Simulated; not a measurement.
# Rh on the Be site in Be₃N₂: how the atoms around it move

Rh on the Be site in Be₃N₂, a crystal with space group P6₃/mmc: charge state +2, in a supercell of 120 atoms whose total spin moment was set to 1 μB. The atoms were relaxed with PBEsol.

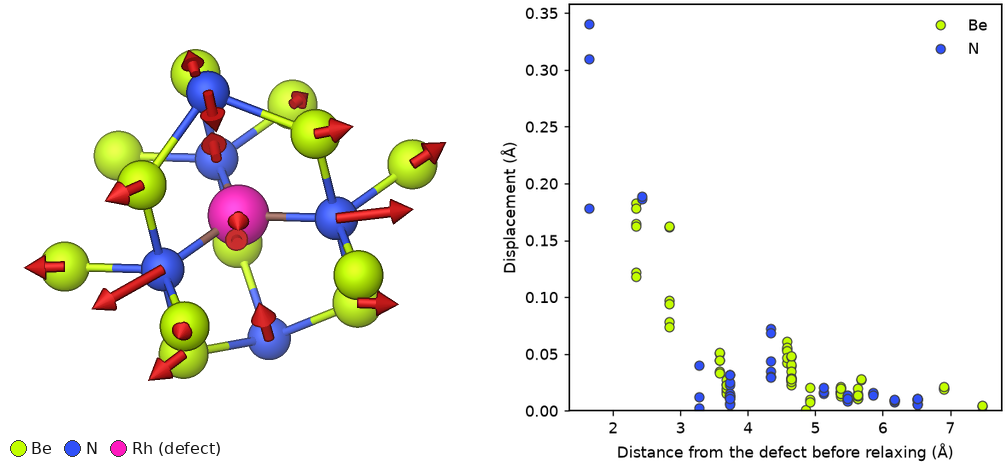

Left: the surroundings of the defect before relaxing, with arrows 4 times as long as the displacements. Right: how far each other atom moves.

The nearest neighbours of the Rh atom are three N. Their distance from it grows from 1.64 to 1.91 Å on average. Rh itself leaves the site's centre by 0.10 Å. The largest displacement of another atom is 0.34 Å; beyond 4.9 Å, half the shortest distance between a defect and its periodic image, no atom moves by more than 0.03 Å.

Cost of the run (relaxation of atoms, PBEsol, spin-polarised, Be71RhN48, 120 atoms, charge +2, k-mesh 1×1×1, cutoff 420 eV): 9.6 min of wall time on 8 threads of Arm Neoverse V2, shared host.
